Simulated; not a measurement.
# AgI: phonon calculation

AgI (Fm-3m, 2 atoms in the cell), computed with DFT, PBEsol, PAW with the program's default frozen-core files, scalar-relativistic; harmonic phonons by finite displacements, no spin polarisation.

The structure derives from an entry of the Crystallography Open Database. It belongs to a series of runs on one base structure; here: zone-centre phonons by PAW under -2 GPa.

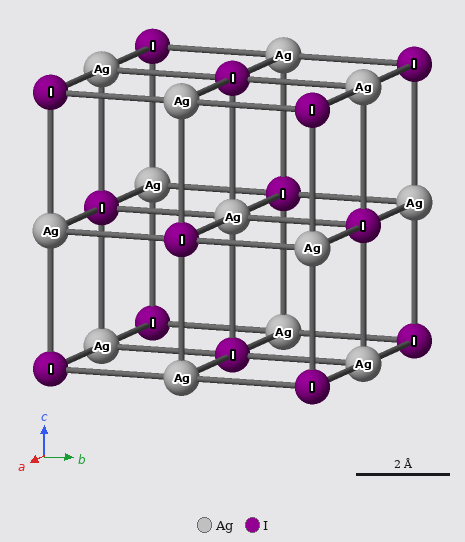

Figure 1. The structure as given in the input (ball-and-stick view of the cell 4 times as large as that of the calculation, set on its symmetry axes, seen slightly off an axis). Near neighbours in the crystal (not all of them lie inside the picture): Ag has 6 I at 3.04 Å; I has 6 Ag at 3.04 Å.

### The input
```yaml
crystal:
  lattice:
    - [3.04236845112, 3.04236845112, 0.0]
    - [-3.04236845112, 3.04236845112, 0.0]
    - [0.0, 3.04236845112, 3.04236845112]
  atoms:
    - { symbol: Ag, position: [0.5, 0.5, 0.0] }
    - { symbol: I, position: [0.0, 0.0, 0.0] }
kpoints:
  mp_grid: { grid: [12, 12, 12] }
scf:
  occupations: { method: fixed }
hamiltonian:
  xc: pbesol
  pseudopotentials: { kind: paw }
phonons:
  supercell: [1, 1, 1]
```

Hardware: 1 thread of Intel Xeon (Granite Rapids), 64 GiB of memory available, shared host.

Command:
```bash
dft run input.yaml --threads 1 --pin off --max-ram 3072MiB --backend cpu --events-out ev --progress --plain --runs-dir out
```

### Log
```
Engine: dft, x86_64-unknown-linux-gnu
Pseudopotentials: kind: paw
Pseudopotential: Ag, paw, valence charge 19, recommended cutoff 420 eV (normal), Ag.paw
Pseudopotential: I, paw, valence charge 17, recommended cutoff 420 eV (normal), I.paw
Functional definition: PBEsol
  exchange = pbesol_x
  correlation = pbesol_c
Crystal: 2 atoms, lattice volume = 56.320 Å³
Basis set: ecut = 420 eV, 1067 PW (Γ), exchange–correlation on 60×60×60 points (8 copies of the dense FFT grid, shifted against one another)
Bands: 22, of which v1, the nominal top of the filled ones, is band 18 counted from 1 (17 counted from 0)
Symmetry: 48 space group operations
k-points: 72 of 1728
Non-local potential: Ag, projectors of the file, l = 0: 3, l = 1: 2, l = 2: 2, l = 3: 1
Non-local potential: I, projectors of the file, l = 0: 2, l = 1: 2, l = 2: 2, l = 3: 2
PAW form: soft (Blöchl's): semilocal exchange-correlation on the pseudo side does not see the compensation charge
PAW frozen core: Ag, regenerated for the run's functional, and the local potential with it (the file was generated under x = pbe(κ = 0.804, μ = 0.2195149727645171), c = pbe(β = 0.06672455060314922))
PAW frozen core: I, regenerated for the run's functional, and the local potential with it (the file was generated under x = pbe(κ = 0.804, μ = 0.2195149727645171), c = pbe(β = 0.06672455060314922))
PAW one-centre angular grid: Ag, 590 points (default); XC on 64 Gauss nodes
PAW one-centre angular grid: I, 590 points (default); XC on 64 Gauss nodes
Initial density: superposition of atomic densities (neutral atoms: chi_scale 0, normalization atom), corrected by the library's trained network
Initial wavefunctions: pseudopotential atomic-orbital guess
Functional: x = pbesol(κ = 0.804, μ = 0.12345679012345678), c = pbesol(β = 0.046)
SCF iter   1: F=—  HF=-14954.807956 eV  |F-HF|=—  |Δ(HF+E_count)|=         —  Δρ=5.38e-3  dr2=1.69e-2  ethr=1.77e-3  ⟨swp⟩=4.9  Hψ=6116  notcnv=0  defer=138
preconditioner: auto → none  [insulator: Δε(μ)=0.457 eV  Ē_g=9.529 eV  n_scr=14 (ndim 8)  ℏωp=21.0 eV  f_vac=0.048  ε∞_Penn≈5.9]
SCF iter   2: F=—  HF=-14954.802575 eV  |F-HF|=—  |Δ(HF+E_count)|=   5.38e-3  Δρ=2.20e-3  dr2=1.96e-3  ethr=4.68e-5  ⟨swp⟩=2.8  Hψ=3629  notcnv=0  defer=138
SCF iter   3: F=—  HF=-14954.802125 eV  |F-HF|=—  |Δ(HF+E_count)|=   4.50e-4  Δρ=7.75e-4  dr2=2.56e-4  ethr=5.44e-6  ⟨swp⟩=2.6  Hψ=3004  notcnv=0  defer=140
SCF iter   4: F=—  HF=-14954.802107 eV  |F-HF|=—  |Δ(HF+E_count)|=   1.82e-5  Δρ=3.29e-4  dr2=3.11e-5  ethr=7.11e-7  ⟨swp⟩=2.0  Hψ=1983  notcnv=0  defer=140
SCF iter   5: F=—  HF=-14954.802115 eV  |F-HF|=—  |Δ(HF+E_count)|=   8.34e-6  Δρ=4.04e-5  dr2=4.93e-7  ethr=8.64e-8  ⟨swp⟩=2.4  Hψ=2342  notcnv=0  defer=137
SCF iter   6: F=—  HF=-14954.802126 eV  |F-HF|=—  |Δ(HF+E_count)|=   1.04e-5  Δρ=4.85e-6  dr2=9.36e-9  ethr=1.37e-9  ⟨swp⟩=2.0  Hψ=2154  notcnv=0  defer=135
SCF iter   7: F=—  HF=-14954.802126 eV  |F-HF|=—  |Δ(HF+E_count)|=   2.34e-9  Δρ=6.10e-7  dr2=3.48e-10  ethr=2.60e-11  ⟨swp⟩=2.0  Hψ=2247  notcnv=0  defer=135
SCF iter   8: F=-14954.802126 eV  HF=-14954.802126 eV  |F-HF|=1.82e-12  |Δ(HF+E_count)|=  3.64e-12  Δρ=9.14e-8  dr2=4.35e-12  ethr=1.00e-12  ⟨swp⟩=8.2  Hψ=7985  notcnv=0
SCF 1 converged in 8 iterations: F = -14954.802126 eV  dr2 = 4.35e-12
  greatest PAW one-centre occupation: 1.001 electrons in one spin orbital (limit 2), on the Ag atom at site 0 (counted from 0), in its partial waves of l = 0
Symmetry: 8 space group operations
k-points: 163 of 1728 (time reversal used)
Initial density: handed on by an earlier stage of this run
Initial wavefunctions: those handed on with the density
iter 1 solved again at ethr=3.66e-8 eV; its pass at ethr=3.10e-3 eV (dr2=1.32e-5 eV) is discarded
SCF iter   1: F=—  HF=-14954.802124 eV  |F-HF|=—  |Δ(HF+E_count)|=         —  Δρ=1.21e-4  dr2=7.95e-6  ethr=3.66e-8  ⟨swp⟩=3.0  Hψ=17149  notcnv=0  defer=316
preconditioner: auto → none  [insulator: Δε(μ)=0.521 eV  Ē_g=9.582 eV  n_scr=14 (ndim 8)  ℏωp=21.0 eV  f_vac=0.040  ε∞_Penn≈5.8]
SCF iter   2: F=—  HF=-14954.802125 eV  |F-HF|=—  |Δ(HF+E_count)|=   6.33e-7  Δρ=3.79e-5  dr2=3.02e-7  ethr=2.21e-8  ⟨swp⟩=2.0  Hψ=5868  notcnv=0  defer=248
SCF iter   3: F=—  HF=-14954.802124 eV  |F-HF|=—  |Δ(HF+E_count)|=   5.72e-7  Δρ=1.90e-5  dr2=4.94e-8  ethr=8.38e-10  ⟨swp⟩=2.1  Hψ=5791  notcnv=0  defer=193
SCF iter   4: F=—  HF=-14954.802124 eV  |F-HF|=—  |Δ(HF+E_count)|=   1.79e-8  Δρ=4.10e-6  dr2=5.23e-9  ethr=1.37e-10  ⟨swp⟩=2.6  Hψ=5831  notcnv=0  defer=193
SCF iter   5: F=—  HF=-14954.802124 eV  |F-HF|=—  |Δ(HF+E_count)|=  2.27e-10  Δρ=7.32e-7  dr2=1.06e-10  ethr=1.45e-11  ⟨swp⟩=2.0  Hψ=5006  notcnv=0  defer=193
SCF iter   6: F=-14954.802124 eV  HF=-14954.802124 eV  |F-HF|=3.64e-12  |Δ(HF+E_count)|=  3.64e-12  Δρ=1.07e-7  dr2=5.32e-12  ethr=1.00e-12  ⟨swp⟩=5.0  Hψ=16147  notcnv=0
SCF 2 converged in 6 iterations: F = -14954.802124 eV  dr2 = 5.32e-12
iter 1 solved again at ethr=1.37e-7 eV; its pass at ethr=3.10e-3 eV (dr2=4.92e-5 eV) is discarded
SCF iter   1: F=—  HF=-14954.802126 eV  |F-HF|=—  |Δ(HF+E_count)|=         —  Δρ=1.30e-4  dr2=1.04e-5  ethr=1.37e-7  ⟨swp⟩=3.0  Hψ=17528  notcnv=0  defer=302
SCF iter   2: F=—  HF=-14954.802128 eV  |F-HF|=—  |Δ(HF+E_count)|=   1.77e-6  Δρ=3.64e-5  dr2=2.23e-7  ethr=2.88e-8  ⟨swp⟩=2.0  Hψ=5239  notcnv=0  defer=195
SCF iter   3: F=—  HF=-14954.802124 eV  |F-HF|=—  |Δ(HF+E_count)|=   3.68e-6  Δρ=1.93e-5  dr2=3.28e-8  ethr=6.19e-10  ⟨swp⟩=2.0  Hψ=5852  notcnv=0  defer=193
SCF iter   4: F=—  HF=-14954.802124 eV  |F-HF|=—  |Δ(HF+E_count)|=   2.32e-8  Δρ=4.18e-6  dr2=6.45e-9  ethr=9.11e-11  ⟨swp⟩=2.3  Hψ=6205  notcnv=0  defer=193
SCF iter   5: F=—  HF=-14954.802124 eV  |F-HF|=—  |Δ(HF+E_count)|=   1.72e-9  Δρ=4.01e-7  dr2=6.65e-11  ethr=1.79e-11  ⟨swp⟩=2.0  Hψ=5868  notcnv=0  defer=193
SCF iter   6: F=—  HF=-14954.802124 eV  |F-HF|=—  |Δ(HF+E_count)|=  1.09e-11  Δρ=1.87e-7  dr2=1.53e-11  ethr=1.00e-12  ⟨swp⟩=6.0  Hψ=15773  notcnv=0
SCF iter   7: F=-14954.802124 eV  HF=-14954.802124 eV  |F-HF|=3.64e-12  |Δ(HF+E_count)|=  3.64e-12  Δρ=5.70e-8  dr2=1.27e-12  ethr=1.00e-12  ⟨swp⟩=5.0  Hψ=14467  notcnv=0
SCF 3 converged in 7 iterations: F = -14954.802124 eV  dr2 = 1.27e-12
SCF converged after 8 iterations
Free energy (F): -14954.802126 eV
Harris-Foulkes:  -14954.802126 eV  (|F-HF|=1.82e-12)
Internal energy: -14954.802126 eV  (E = F + TS)
E sigma→0 (E₀):  -14954.802126 eV
Fermi energy:    9.395466 eV
--- Per-component energies (eV) ---
  E_band       = -687.516766
  E_kinetic    = 716.748411
  E_local      = -4645.560434  (includes V_loc(G=0)·N_el)
  E_nonlocal   = -3.243476
  E_hartree    = 2218.545759
  E_xc         = -308.897320
  E_vxc        = -360.194549  (∫ρ·V_xc dr)
  E_paw        = -8573.851073  (= ΣΔE_a)
  E_vpaw       = -832.358540  (= ΣTr[D̂ρ^β])
  E_aug_tail   = 0.000332  (compensation charges beyond the density's cutoff)
  E_ewald      = -4359.279206
  E_core_change = 0.734881  (= ΣΔE_core)
  E_smearing   = -0.000000  (= −TS)
  E_closure    = -0.000000  (closes the sum)
  Σ components = -14954.802126   (vs F -14954.802126, Δ=0.00e0)
--- Forces (eV/Å), atoms counted from 1 ---
  atom   1  Ag    -0.00000000    -0.00000000    -0.00000000
  atom   2  I     -0.00000000     0.00000000     0.00000000
  max |Σ_I F_I| component: 8.80e-29 eV/Å
--- Band table (eV; the first three rows and the last of 72) ---
  k-point 0: bands = ["-81.1514", "-44.6940", "-44.6940", "-44.6940", "-35.3991", "-35.3991", "-35.3979", "-35.3979", "-35.3979", "-3.6926", "6.1013", "6.1013", "6.1482", "6.1482", "6.1482", "7.9967", "7.9967", "7.9967", "10.2735", "17.5098", "17.5098", "17.5098"]
  k-point 1: bands = ["-81.1514", "-44.6940", "-44.6940", "-44.6940", "-35.3991", "-35.3991", "-35.3979", "-35.3978", "-35.3978", "-3.6447", "5.8714", "6.1094", "6.1332", "6.1332", "6.1342", "7.8124", "7.9674", "7.9674", "10.9239", "16.8630", "17.2100", "17.3123"]
  k-point 2: bands = ["-81.1514", "-44.6942", "-44.6940", "-44.6940", "-35.3990", "-35.3990", "-35.3979", "-35.3977", "-35.3977", "-3.5144", "5.3792", "6.0959", "6.1087", "6.1087", "6.1317", "7.6251", "7.8597", "7.8597", "12.1198", "15.4216", "16.1161", "17.2167"]
  k-point 71: bands = ["-81.1514", "-44.6944", "-44.6944", "-44.6943", "-35.3991", "-35.3988", "-35.3977", "-35.3977", "-35.3973", "-2.9713", "5.1824", "5.4824", "5.4824", "6.4600", "6.5431", "6.7552", "6.7552", "7.3584", "12.4592", "15.2458", "16.2869", "16.2869"]
--- Phonons: 2 displaced members + reference (amplitude 0.0025 Å, Σ member SCF iterations 13) ---
  symmetry images taken by strict's conditions (phonons.symmetry_images: auto; settled by no image being taken that strict refuses)
  ASR residual: 2.572e-4 → 0.000e0 eV/Å²; symmetrization residual: 1.076e-4 eV/Å²
  largest component of a force at the reference: 8.8e-29 eV/Å
  ASR residual per site (eV/Å²): 1.01e-4 2.57e-4
  Γ frequencies (cm⁻¹): 0.00 0.00 0.00 48.74 48.74 48.74
  density of states and harmonic sums: on the 18×18×20 q-mesh, interpolated from the force constants of a 1×1×1 supercell (no non-analytic term)
  largest difference from the sums on the solved wave vectors: F 8.97e-1 eV, S 1.16e-3 and C_V 2.58e-4 eV/K
  zero-point energy: 0.012487 eV/cell   skipped modes (ω ≤ 0): 3   left out of the sums: 7.72e-5 of the cell's modes: C_V's classical limit lies that fraction below 3 k_B per atom; for a crystal, a wire or a layer, F and S can be off by more, and a phonons.interpolated_qmesh denser along its periods is the remedy for the sampling
```

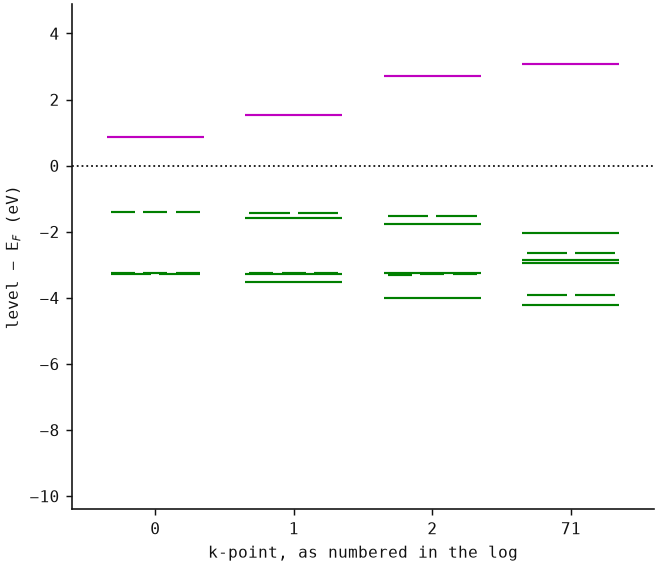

Figure 2. Kohn–Sham levels near the Fermi level (dotted) at the few k-points that the log prints; levels within 0.02 eV of each other stand side by side. Among these points the highest filled and lowest empty levels are 2.28 eV apart; the gap on the full mesh, 0.52 eV, has an edge at a point that isn't printed.

### Key numbers

```tsv
quantity	value
outcome	converged
space group (tolerance 0.01 Å)	Fm-3m (225)
electrons treated	36
free energy	−14954.8021 eV
Fermi energy	9.395 eV
gap on the k-point mesh	0.52 eV
largest force (length of the vector)	under 0.001 eV/Å
wall time	19 s
peak memory	0.56 GiB
```
